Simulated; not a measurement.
# Charge states of F_i in BaSnF₆

An F interstitial, placed in a void with 4 neighbours (F_i) in BaSnF₆ (R3̄), in a supercell of 64 atoms. The total energies were computed with PBEsol. Formation energies are given with chemical potentials of the pure elements. For F this is the F-rich limit, where the defect costs the least; other conditions shift all charge states alike. Each straight piece belongs to one charge state, whose charge is the slope; dots mark the transition levels.

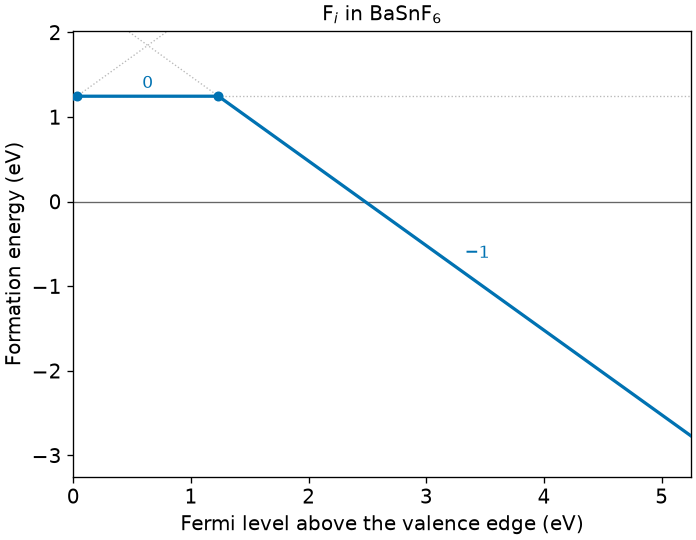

From the valence edge to the conduction edge the lowest charge state goes +1 → 0 → −1. The transition levels are ε(+1/0) = 0.03 eV and ε(0/−1) = 1.23 eV, counted from the valence edge. ε(+1/0) lies so close to a band edge that a cell of 64 atoms can't tell it from a shallow level. The formation energy is negative above about 2.5 eV; the crystal would take up the defect until the Fermi level leaves that range.

Charge states from +1 to −1 were run. Only this site was run; in some charge states another one may be lower. Charged states carry corrections for the periodic images and the potential's zero, of up to 0.29 eV. PBEsol gives a gap of 5.25 eV, probably less than the measured one, and it can misplace deep levels by an eV or more. The host's structure is taken as given; whether BaSnF₆ has it at room conditions isn't tested.

Wall times in the study that this comes from, which may hold more runs than are used here, all on 4 threads of Arm Neoverse V1, shared host:

| run | level | formula | atoms | charge | k-mesh | cutoff | runs | wall time |
| --- | --- | --- | --- | --- | --- | --- | --- | --- |
| relaxation of atoms | PBEsol | Ba8Sn8F49 | 65 | -1 | 1×1×1 | 420 eV | 1 | 3.5 min |
| relaxation of atoms | PBEsol, spin-polarised | Ba8Sn8F49 | 65 | 0 | 1×1×1 | 420 eV | 1 | 7.6 min |
| relaxation of atoms | PBEsol | Ba8Sn8F49 | 65 | +1 | 1×1×1 | 420 eV | 1 | 5.6 min |
| relaxation of atoms and bands | PBEsol | BaSnF6 | 8 | 0 | 2×2×2 | 420 eV | 1 | 5.7 s |
| SCF, from a saved state | PBEsol | Ba8Sn8F49 | 65 | -1 | 2×2×2 | 420 eV | 1 | 2.5 min |
| SCF, from a saved state | PBEsol, spin-polarised | Ba8Sn8F49 | 65 | 0 | 2×2×2 | 420 eV | 2 | 5.8 to 8.1 min each |
| SCF and fields at the nuclei, from a saved state | PBEsol, spin-polarised | Ba8Sn8F49 | 65 | 0 | 2×2×2 | 420 eV | 1 | 4.6 min |
| SCF, from a saved state | PBEsol | Ba8Sn8F49 | 65 | +1 | 2×2×2 | 420 eV | 1 | 2.3 min |
| SCF and bands | PBEsol | BaSnF6 | 8 | 0 | 4×4×4 | 420 eV | 1 | 5.8 s |
| place-levels (post-processing) | PBEsol | Ba8Sn8F49 | 65 | 0 | – | – | 1 | 0.34 s |

Each time is that of one step. Some steps read the files of earlier runs, which need not all be listed here.
